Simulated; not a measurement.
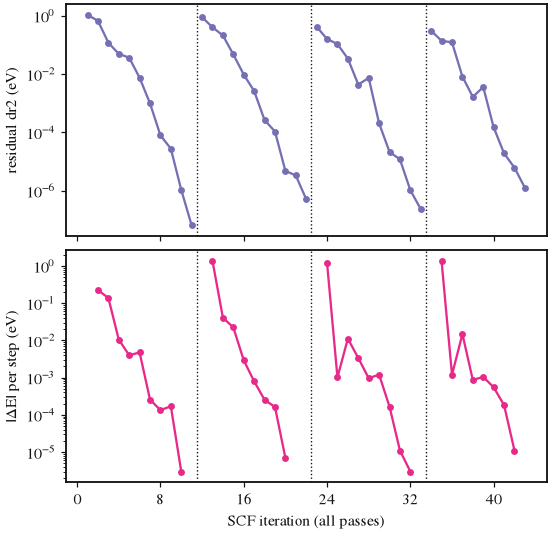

Figure. SCF iterations of a calculation: density residual dr2, step-to-step change of the Harris–Foulkes energy. Y4Al2Cu3 (C2/m, 9 atoms in the cell); DFT r2SCAN, scalar-relativistic, plane waves, PAW; cutoff 500 eV, 8×8×8 k-mesh, Gaussian smearing of 0.1 eV. Each stretch between dotted lines is the SCF of one geometry step of a relaxation. Energy differences below 3 × 10⁻⁶ eV aren't drawn. The starting density is a sum of atomic densities corrected by a trained network.

It was still iterating, at step 43, when the time limit ended it. There are 4 passes, of 11, 11, 11 and 10 iterations. In pass 4, the residual is still falling at the last step (down to 1.3 × 10⁻⁶). The residual starts near 1 and ends near 10⁻⁶ eV.

Cost: the r2SCAN cell relaxation behind this was stopped at its time limit after 18 min of wall time on 2 threads of Intel Xeon at 2.5 GHz (Skylake/Cascade Lake). Shared host; development build.
